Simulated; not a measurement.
# Monolayer MoSeS: surface electronic structure, part 3 of 4

How far below the vacuum do the levels of monolayer MoSeS lie, and where along the normal do they sit?

DFT, LDA, plane-wave PAW, default files, scalar-relativistic (the session's first sound run).

So far, ionisation potential, upper face (eV): step 3 (relaxation) 6.15.

## (4) Bands by layer (continued)

This run's widths, added to any smearing of the DOS itself: Gaussian 0.2 eV, Lorentzian 0.2 eV plus 0.05 an eV of depth. Intensity against binding energy, zero at the valence-band maximum; values in % of the maximum within 13 eV:

| binding energy (eV) | 100 eV | 250 eV | 1486.7 eV | 5414.7 eV |
| --- | --- | --- | --- | --- |
| -1 | 2.14 | 2.57 | 2.55 | 1.20 |
| 0 | 16.8 | 23.5 | 21.0 | 7.58 |
| 1 | 56.6 | 70.6 | 70.8 | 31.5 |
| 2 | 66.5 | 74.8 | 80.1 | 40.2 |
| 3 | 84.0 | 86.7 | 79.4 | 34.5 |
| 4 | 87.6 | 83.1 | 83.3 | 45.3 |
| 5 | 68.1 | 69.3 | 68.0 | 33.1 |
| 6 | 17.4 | 17.6 | 19.1 | 10.6 |
| 7 | 3.71 | 3.66 | 4.05 | 2.54 |
| 8 | 2.35 | 2.19 | 2.67 | 2.04 |
| 9 | 2.36 | 2.05 | 2.79 | 2.52 |
| 10 | 3.53 | 2.87 | 4.26 | 4.24 |
| 11 | 8.81 | 6.86 | 10.5 | 10.7 |
| 12 | 53.1 | 40.4 | 60.5 | 60.0 |
| 13 | 46.8 | 37.1 | 66.8 | 80.2 |
| 14 | 15.1 | 12.1 | 24.1 | 31.4 |
| 15 | 4.56 | 3.64 | 6.85 | 8.60 |
| 16 | 1.98 | 1.60 | 2.81 | 3.33 |

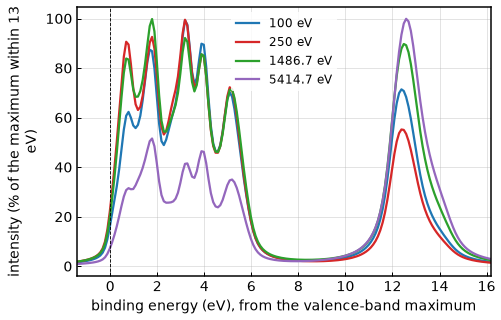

Intensity against binding energy.

Maxima picked by a test of local sharpness, so broad peaks and shoulders can be missing; peaks within 0.45 eV of a curve's cut are left out. Valence peaks, by row:

| photon energy (eV) | binding energy (eV) | height (% of the maximum within 13 eV) | main shell | its share (%) |
| --- | --- | --- | --- | --- |
| 100 | 12.4 | 71.49 | S 3s | 76.23 |
| 100 | 5.105 | 70.3 | S 3p | 77.51 |
| 100 | 3.905 | 90.81 | S 3p | 74.88 |
| 100 | 3.205 | 100 | S 3p | 80.1 |
| 100 | 1.705 | 88.06 | S 3p | 74.44 |
| 100 | 0.7548 | 62.49 | S 3p | 71.58 |
| 250 | 12.4 | 55.36 | S 3s | 59.38 |
| 250 | 5.105 | 72.6 | Mo 4d | 47.95 |
| 250 | 3.905 | 86.24 | Mo 4d | 42.51 |
| 250 | 3.205 | 100 | Mo 4d | 48.11 |
| 250 | 1.755 | 92.84 | Mo 4d | 45.7 |
| 250 | 0.7048 | 91.32 | Mo 4d | 69.66 |
| 1487 | 12.5 | 89.89 | S 3s | 47.95 |
| 1487 | 5.155 | 71.73 | Mo 4d | 46.46 |
| 1487 | 3.905 | 86.42 | Mo 4d | 40.7 |
| 1487 | 3.205 | 92.76 | Mo 4d | 49.75 |
| 1487 | 1.755 | 100 | Se 4p | 41.62 |
| 1487 | 0.7048 | 84.58 | Mo 4d | 72.14 |
| 5415 | 12.6 | 100 | Se 4s | 60.85 |
| 5415 | 5.155 | 35.11 | Se 4p | 51.04 |
| 5415 | 3.905 | 46.94 | Se 4p | 43.23 |
| 5415 | 3.255 | 41.89 | Se 4p | 47.95 |
| 5415 | 1.755 | 51.79 | Se 4p | 60.21 |
| 5415 | 0.7548 | 31.54 | Mo 4d | 52.07 |

From the valence-band maximum. The planar mean, electrostatic potential by z:

| z (Å) | planar mean, electrostatic potential (eV) |
| --- | --- |
| 0 | 5.80 |
| 2 | 5.45 |
| 4 | 5.45 |
| 6 | 4.86 |
| 8 | -5.45 |
| 10 | -7.07 |
| 12 | 5.36 |
| 14 | 6.15 |
| 16 | 6.15 |
| 18 | 5.88 |

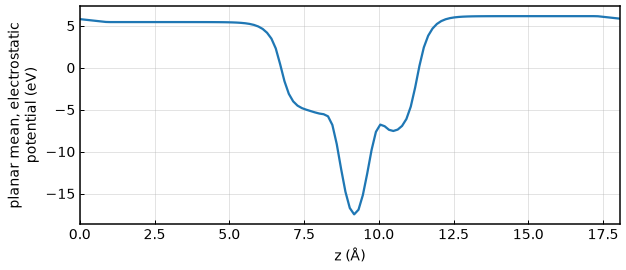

Planar mean, electrostatic potential, plotted against z.

The intensity has structure finer than the step of the table below, so its rows give means over 1 eV, whole bins alone (the curve runs from -16.2 to 1.42 eV). Peaks (eV: height): S K-beta -3.2: 99.7, -1.7: 82.9; S K-beta, E along x -3.2: 111; S K-beta, E along y -3.2: 111; S K-beta, E along z -3.9: 105, -1.7: 113; S L2,3 -12.3: 99.7.

Shapes are the site's partial DOS without matrix elements, which overweights lines from ligand s bands. Intensity against emission energy less the core level's binding energy, zero at the valence-band maximum; means over each step; 7 of 11 lines; values in % of the unpolarised maximum:

| emission energy less the core level's binding energy (eV) | S K-beta | S K-beta, E along x | S K-beta, E along y | S K-beta, E along z | S L2,3 | Mo L-beta2 | Se K-beta valence |
| --- | --- | --- | --- | --- | --- | --- | --- |
| -15 | 0.681 | 0.582 | 0.582 | 0.878 | 3.84 | 4.44 | 3.02 |
| -14 | 1.21 | 0.955 | 0.955 | 1.72 | 12.6 | 7.80 | 4.09 |
| -13 | 2.18 | 1.86 | 1.86 | 2.80 | 53.1 | 13.6 | 5.05 |
| -12 | 2.20 | 1.95 | 1.95 | 2.70 | 70.3 | 14.9 | 5.40 |
| -11 | 1.44 | 1.38 | 1.38 | 1.57 | 11.0 | 10.0 | 5.93 |
| -10 | 1.58 | 1.59 | 1.59 | 1.55 | 3.25 | 7.88 | 7.38 |
| -9 | 2.18 | 2.26 | 2.26 | 2.04 | 1.59 | 8.58 | 10.2 |
| -8 | 3.54 | 3.72 | 3.72 | 3.17 | 0.976 | 11.9 | 15.8 |
| -7 | 7.49 | 8.09 | 8.09 | 6.27 | 0.740 | 20.4 | 27.6 |
| -6 | 28.1 | 31.1 | 31.1 | 22.1 | 1.64 | 42.0 | 50.9 |
| -5 | 65.0 | 71.9 | 71.9 | 51.1 | 2.68 | 69.2 | 75.7 |
| -4 | 82.7 | 79.4 | 79.4 | 89.2 | 7.56 | 87.2 | 89.8 |
| -3 | 90.1 | 99.4 | 99.4 | 71.6 | 3.24 | 99.0 | 96.0 |
| -2 | 75.7 | 67.7 | 67.7 | 91.8 | 3.55 | 98.4 | 98.8 |
| -1 | 64.6 | 49.0 | 49.0 | 95.8 | 2.14 | 97.0 | 79.6 |
| 0 | 26.2 | 16.9 | 16.9 | 44.7 | 0.678 | 65.2 | 44.3 |

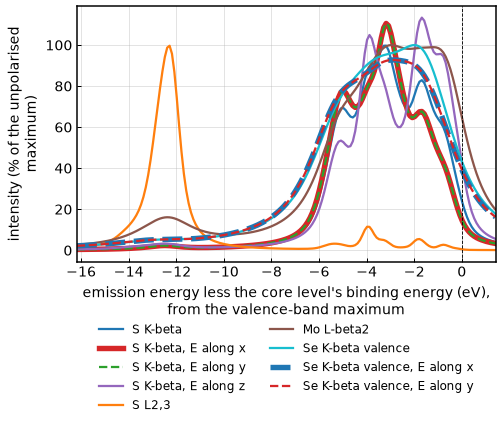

Intensity against emission energy less the core level's binding energy.

Window up to 6.1 eV. Shell moments, by row:

| element | shell | occupied states an atom | centre of occupied part (eV) | rms width of occupied part (eV) | centre up to the window's top (eV) | rms width up to the window's top (eV) |
| --- | --- | --- | --- | --- | --- | --- |
| S | 3s | 1.748 | -11.48 | 2.915 | -10.39 | 4.826 |
| S | 3p | 4.239 | -3.17 | 1.815 | -1.567 | 3.168 |
| Mo | 5s | 0.5145 | -9.472 | 4.722 | -4.858 | 7.823 |
| Mo | 5p* | 0.2842 | -3.967 | 3.531 | 3.285 | 4.058 |
| Mo | 4d | 5.244 | -3.377 | 2.994 | -0.5965 | 3.784 |
| Se | 4s | 1.803 | -12.07 | 2.873 | -11.18 | 4.568 |
| Se | 4p | 4.162 | -3.229 | 1.929 | -1.552 | 3.23 |

Shapes are the site's partial DOS without matrix elements, which overweights lines from ligand s bands. Emission peaks, by row:

| line | energy (eV) | height (%) |
| --- | --- | --- |
| S K-beta | -5.005 | 69.52 |
| S K-beta | -3.205 | 100 |
| S K-beta | -1.705 | 82.95 |
| S K-beta, E along x | -5.005 | 77.77 |
| S K-beta, E along x | -3.155 | 110.6 |
| S K-beta, E along x | -1.705 | 67.76 |
| S K-beta, E along y | -5.005 | 77.77 |
| S K-beta, E along y | -3.155 | 110.6 |
| S K-beta, E along y | -1.705 | 67.76 |
| S K-beta, E along z | -5.105 | 53.5 |
| S K-beta, E along z | -3.855 | 104.9 |
| S K-beta, E along z | -1.655 | 113.4 |
| S L2,3 | -12.3 | 100 |
| S L2,3 | -3.955 | 11.7 |
| S L2,3 | -1.805 | 5.548 |
| Mo L-beta2 | -12.35 | 16.11 |
| Mo L-beta2 | -2.955 | 100 |
| Se K-beta valence | -2.005 | 100 |
| Se K-beta valence, E along x | -2.905 | 92.74 |
| Se K-beta valence, E along y | -2.905 | 92.74 |
| Se K-beta valence, E along z | -1.755 | 121.3 |
| Se L3-N1 | -12.8 | 100 |
| Se L3-N1 | -3.955 | 9.959 |
| Se L3-N1 | -1.755 | 5.609 |

Table of broadened DOS, unweighted empty DOS by E, zero at the valence-band maximum; read off at these points:

| E (eV) | broadened DOS, unweighted empty DOS (states/eV/cell) |
| --- | --- |
| 0.500 | 1.7e-4 |
| 0.750 | 0.00406 |
| 1.000 | 0.0469 |
| 1.250 | 0.291 |
| 1.500 | 1.21 |
| 1.750 | 2.91 |
| 2.000 | 3.94 |
| 2.070 | 4.02 |
| 2.250 | 3.96 |
| 2.500 | 3.52 |
| 2.750 | 3.00 |
| 3.000 | 2.54 |
| 3.250 | 2.03 |
| 3.500 | 1.61 |
| 3.750 | 1.70 |
| 4.000 | 2.22 |
| 4.070 | 2.29 |
| 4.250 | 1.94 |
| 4.500 | 0.885 |
| 4.750 | 0.287 |
| 5.000 | 0.247 |
| 5.250 | 0.369 |
| 5.500 | 0.583 |

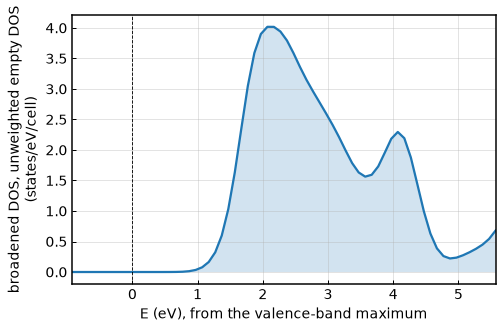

Broadened DOS, unweighted empty DOS against E.

Recipe: projected DOS times atomic cross section and asymmetry factor (linear light, 54.7° from the polarisation), occupied states only, Fermi edge at 300 K, a Lorentzian width of 0.2 eV growing by 0.05 eV per eV of binding energy, and a resolution of 0.2 eV. Each atom is damped by exp[−depth/(λ cos θ)], θ = 0° from the normal, λ from the universal curve. Curves are cut 10 eV under the photon energy, above any shell that the free atom's threshold puts out of reach, or at the lower edge of the window: 16.2 eV at 100 eV, 16.2 eV at 250 eV, 16.2 eV at 1486.7 eV and 16.2 eV at 5414.7 eV. A star in tables and legends marks shells that hold the states left over by the projection (1.0 % of the filled ones), a stand-in for orbitals that the files don't project on. Matrix elements of the solid and inelastic losses aren't modelled, nor non-dipole terms, which matter above 3 keV.

Share of each shell in the spectrum's area (%), by photon energy:

| shell | 100 eV | 250 eV | 1486.7 eV | 5414.7 eV |
| --- | --- | --- | --- | --- |
| S 3s | 21.1 | 12.7 | 15.3 | 19.6 |
| S 3p | 56.4 | 27.6 | 9.7 | 3.9 |
| Mo 5s | 0.6 | 0.4 | 0.9 | 2.3 |
| Mo 4d | 8.7 | 43.6 | 36.7 | 14.9 |
| Se 4s | 6.7 | 6.1 | 14.9 | 34.7 |
| Se 4p | 6.5 | 9.6 | 22.2 | 24.5 |

Regions along c: top from 10.3 to 14.7 Å, middle from 8.3 to 9.9 Å, bottom from 3.5 to 7.9 Å.

States with weight above 0.08 nearest the zero at K of the zone, within the window kept, -5.9 to 4.2 eV (levels that the program groups as degenerate share a row):

| E (eV) | weight, total | weight, top | weight, middle | weight, bottom |
| --- | --- | --- | --- | --- |
| -5.44 | 1.00 | 0.24 | 0.28 | 0.24 |
| -4.72 | 1.00 | 0.28 | 0.12 | 0.37 |
| -4.21 | 1.00 | 0.29 | 0.24 | 0.27 |
| -3.63 | 1.00 | 0.24 | 0.43 | 0.25 |
| -2.99 | 1.00 | 0.46 | 0.06 | 0.33 |
| -2.11 | 1.00 | 0.30 | 0.31 | 0.24 |
| -0.20 | 1.00 | 0.07 | 0.75 | 0.11 |
| 1.30 | 1.00 | 0.05 | 0.74 | 0.04 |
| 2.84 | 1.00 | 0.24 | 0.46 | 0.24 |
| 3.27 | 1.00 | 0.10 | 0.69 | 0.11 |

States with weight above 0.08 nearest the zero at Γ of the zone, within the window kept, -5.9 to 4.2 eV (levels that the program groups as degenerate share a row):

| E (eV) | weight, total | weight, top | weight, middle | weight, bottom |
| --- | --- | --- | --- | --- |
| -5.68 | 1.00 | 0.24 | 0.48 | 0.20 |
| -2.80 | 2.00 | 0.41 | 1.20 | 0.08 |
| -1.90 | 1.00 | 0.22 | 0.16 | 0.40 |
| -1.50 | 2.00 | 0.24 | 0.96 | 0.37 |
| 0.00 | 1.00 | 0.31 | 0.39 | 0.09 |
| 2.70 | 2.00 | 0.74 | 0.67 | 0.30 |
| 3.09 | 2.00 | 0.37 | 0.59 | 0.87 |

States with weight above 0.08 nearest the zero at M of the zone, within the window kept, -5.9 to 4.2 eV (levels that the program groups as degenerate share a row):

| E (eV) | weight, total | weight, top | weight, middle | weight, bottom |
| --- | --- | --- | --- | --- |
| -4.91 | 1.00 | 0.32 | 0.17 | 0.33 |
| -4.07 | 1.00 | 0.33 | 0.42 | 0.14 |
| -3.25 | 1.00 | 0.27 | 0.36 | 0.13 |
| -1.87 | 1.00 | 0.25 | 0.25 | 0.35 |
| -1.00 | 1.00 | 0.26 | 0.19 | 0.36 |
| -0.74 | 1.00 | 0.24 | 0.51 | 0.09 |
| 1.88 | 1.00 | 0.05 | 0.86 | 0.04 |
| 2.35 | 1.00 | 0.06 | 0.73 | 0.08 |
| 3.60 | 1.00 | 0.15 | 0.43 | 0.23 |
| 4.20 | 1.00 | 0.25 | 0.42 | 0.26 |

The largest force component on a free atom is 0.107 eV/Å. The relaxation held a dispersion term that this run leaves out, so the two needn't agree; the term doesn't enter the levels.

## (5) Core holes

System of this step: MoSeS. The cell holds 12 atoms: 4 S, 4 Mo and 4 Se. Its edges and angles: a = 6.505 Å, b = 6.505 Å, c = 18.207 Å, α = 90.0°, β = 90.0°, γ = 120.0°. It derives from MoSeS. How the cell was made: sheets cut from a layered crystal; 1 sheet. Regions: L1, 4 atoms (4 S); L2, 4 atoms (4 Mo); L3, 4 atoms (4 Se). Vacuum lies along c.

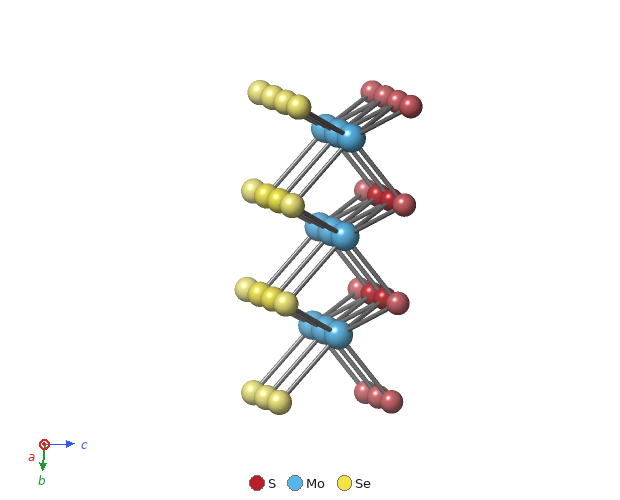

The cell of this step (sulfur red, molybdenum blue, selenium yellow). Some periodic images of atoms are drawn too.

One site of each element is chosen, so the run gives levels and no shifts between sites. Each chosen atom gets a core hole in a self-consistent pass of its own, in a cell repeated 2×2×1 to part the hole from its images.

input.yaml reads:

```yaml
crystal:
  lattice:
    - [6.505022403, 6.0e-10, 0.0]
    - [-3.252511202, 5.6335146529, 0.0]
    - [0.0, 0.0, 18.2065315064]
  atoms:
    - { symbol: S, position: [0.1666666667, 0.3333333333, 0.586468387] }
    - { symbol: S, position: [0.1666666667, 0.8333333333, 0.586468387] }
    - { symbol: S, position: [0.6666666667, 0.3333333333, 0.586468387] }
    - { symbol: S, position: [0.6666666667, 0.8333333333, 0.586468387] }
    - { symbol: Mo, position: [0.0, 0.0, 0.504660496] }
    - { symbol: Mo, position: [0.0, 0.5, 0.504660496] }
    - { symbol: Mo, position: [0.5, 0.0, 0.504660496] }
    - { symbol: Mo, position: [0.5, 0.5, 0.504660496] }
    - { symbol: Se, position: [0.1666666667, 0.3333333333, 0.41358132] }
    - { symbol: Se, position: [0.1666666667, 0.8333333333, 0.41358132] }
    - { symbol: Se, position: [0.6666666667, 0.3333333333, 0.41358132] }
    - { symbol: Se, position: [0.6666666667, 0.8333333333, 0.41358132] }
kpoints:
  mp_grid: { grid: [6, 6, 1] }
scf:
  occupations: { method: fermi_dirac, width: 0.02 }
  n_extra_bands: 8
hamiltonian:
  xc: lda
  pseudopotentials: { kind: paw }
output:
  forces: true
  write_potential: true
  volumetric_format: []
  core_levels:
    shells: { Mo: "3d", Se: "3d", S: "2p" }
    counted_from: conduction_bottom
    add_spin: false
efield:
  axis: 3
  dipole_correction: true
```

Started as:

```sh
> dft run input.yaml --threads 2 --pin off --max-ram 4096MiB --backend cpu --events-out ev --progress --plain --runs-dir out
```

Numbers of over 12 decimals in the logs are rounded to 6 here.

Log:

```text
[...]
Crystal: 12 atoms, lattice volume = 667.199 Å³
Basis set: ecut = 420 eV, 13009 PW (Γ)
Bands: 80, of which v1, the nominal top of the filled ones, is band 72 counted from 1 (71 counted from 0)
Symmetry: 24 space group operations
[...]
k-points: 7 of 36 (time reversal used)
[...]
SCF iter   1: F=—  HF=-44392.216755 eV  |F-HF|=—  |Δ(HF+E_count)|=         —  Δρ=5.16e-3  dr2=6.01e-1  ethr=1.77e-3  p=-0.236 e·Å  D=-6.39e-2 V/Å  ΔV_dip=1.16 eV  dr2_dipole=1.63e-1  V_vac-E_F(+/−)=5.76/4.60 eV  ⟨swp⟩=8.1  Hψ=2299  notcnv=0
[...]
SCF iter   9: F=-44392.153931 eV  HF=-44392.153931 eV  |F-HF|=5.38e-9  |Δ(HF+E_count)|=   2.34e-8  Δρ=8.12e-7  dr2=7.76e-9  ethr=6.94e-11  p=-0.143 e·Å  D=-3.88e-2 V/Å  ΔV_dip=0.71 eV  dr2_dipole=3.02e-10  V_vac-E_F(+/−)=5.51/4.80 eV  ⟨swp⟩=17.0  Hψ=4518  notcnv=0
SCF 1 converged in 9 iterations: F = -44392.153931 eV  dr2 = 7.76e-9
[...]
── core hole 1/3: 2p of S 0 ──
── 2p of S 0: 162.487 eV over the cell without the hole, in 10 iterations ──
── core hole 2/3: 3d of Mo 4 ──
── 3d of Mo 4: 228.448 eV over the cell without the hole, in 11 iterations ──
── core hole 3/3: 3d of Se 8 ──
── 3d of Se 8: 55.061 eV over the cell without the hole, in 11 iterations ──
SCF converged after 9 iterations
Free energy (F): -44392.153931 eV
[...]
Internal energy: -44392.153931 eV  (E = F + TS)
E sigma→0 (E₀):  -44392.153931 eV
Fermi energy:    0.606368 eV
Dipole field:    D = -0.038822 V/Å  (p = -0.143145 e·Å, saw-weighted, corrected)
Work function:   Φ+ = 5.5087 eV   Φ− = 4.8019 eV
[...]
--- Forces (eV/Å), atoms counted from 1 ---
  atom   1  S      0.00000000     0.00000000     0.09569098
  atom   2  S      0.00000000     0.00000000     0.09569098
  atom   3  S      0.00000000     0.00000000     0.09569098
  atom   4  S      0.00000000     0.00000000     0.09569098
  atom   5  Mo     0.00000000     0.00000000     0.01234598
  atom   6  Mo     0.00000000     0.00000000     0.01234598
  atom   7  Mo     0.00000000     0.00000000     0.01234598
  atom   8  Mo     0.00000000     0.00000000     0.01234598
  atom   9  Se     0.00000000     0.00000000    -0.10704716
  atom  10  Se     0.00000000     0.00000000    -0.10704716
  atom  11  Se     0.00000000     0.00000000    -0.10704716
  atom  12  Se     0.00000000     0.00000000    -0.10704716
  max |Σ_I F_I| component: 3.96e-3 eV/Å
--- Band table (eV; the first three rows and the last of 7) ---
  k-point 0: bands = [... 68 lower, -0.7755, -0.7755, -0.7755, -0.0388, 1.8442, 1.8442, 1.8442, 2.3077, ... 4 higher]
  k-point 1: bands = [... 68 lower, -0.9330, -0.6376, -0.6376, -0.0876, 1.8592, 1.8725, 1.8725, 2.1957, ... 4 higher]
  k-point 2: bands = [... 68 lower, -1.0551, -0.6505, -0.6505, -0.3262, 1.8488, 1.8488, 1.9617, 1.9849, ... 4 higher]
  k-point 6: bands = [... 68 lower, -0.7605, -0.7605, -0.7605, -0.2426, 1.2570, 1.6470, 1.6470, 1.6470, ... 4 higher]
--- Core levels from the conduction bottom, as differences alone (as output.core_levels.counted_from types it; a hole's nearest image at 6.5 Å) ---
  the holes have no spin, as output.core_levels.add_spin types it
  atom         alike  shell      binding/eV   shift/eV difference/eV images/eV   SCF
  S 0              4     2p               –     +0.000       162.487         –    10
  Mo 4             4     3d               –     +0.000       228.448         –    11
  Se 8             4     3d               –     +0.000        55.061         –    11
  the dataset of S with a 2p hole: scattering error 0.001 eV (0.001 eV in the local channel); free atom: scalar-relativistic, large and small components
  the two lines of S's 2p: 2p1/2 +0.804 eV and 2p3/2 -0.402 eV off its levels, 1 : 2 in strength
  the dataset of Mo with a 3d hole: scattering error 0.005 eV; free atom: scalar-relativistic, large and small components
  the two lines of Mo's 3d: 3d3/2 +1.908 eV and 3d5/2 -1.272 eV off its levels, 2 : 3 in strength
  the dataset of Se with a 3d hole: scattering error 0.004 eV; free atom: scalar-relativistic, large and small components
  the two lines of Se's 3d: 3d3/2 +0.507 eV and 3d5/2 -0.338 eV off its levels, 2 : 3 in strength
```

The job ended after 73 s (2 threads of Arm Neoverse V2, shared host; peak memory 1.1 GiB; 2.4 min of CPU time).

Numbers from this step:

- free energy: -44392.1539 eV
- Fermi energy: 0.6064 eV
- symmetry operations: 24

Each level is the free energy with the hole less that without it. The electron stays in the lowest empty state, so these are excitation energies, not binding energies. The hole's nearest image is 6.5 Å away, and the holes carry no spin, so absolute levels are rough.

| atom | region | shell | level (eV) | shift (eV) | j lines (eV) | doubts |
| --- | --- | --- | --- | --- | --- | --- |
| S1 | layer 1 | 2p | 162.49 | - | 163.29 / 162.09 | - |
| Mo5 | layer 2 | 3d | 228.45 | - | 230.36 / 227.18 | - |
| Se9 | layer 3 | 3d | 55.06 | - | 55.57 / 54.72 | - |

Levels of p, d and f shells are means over their two j lines, weighted by degeneracy; the splitting comes from the atom's own solve. 

[end of part 3 of 4]

[Logs are printed without paths, hosts, clocks, repeated set-up lines and the standing remarks that a program may print on its own settings, such as how far it seeks lower states.]

[Hosts, paths, dates, database ids (printed as entryN), source tags and the programs' standing remarks are cut or masked in the printed files.]

[Maps of the electrostatic potential energy from the program leave out the sawtooth potential of an applied field or a dipole correction, so their vacuum need not be flat; work functions include it.]
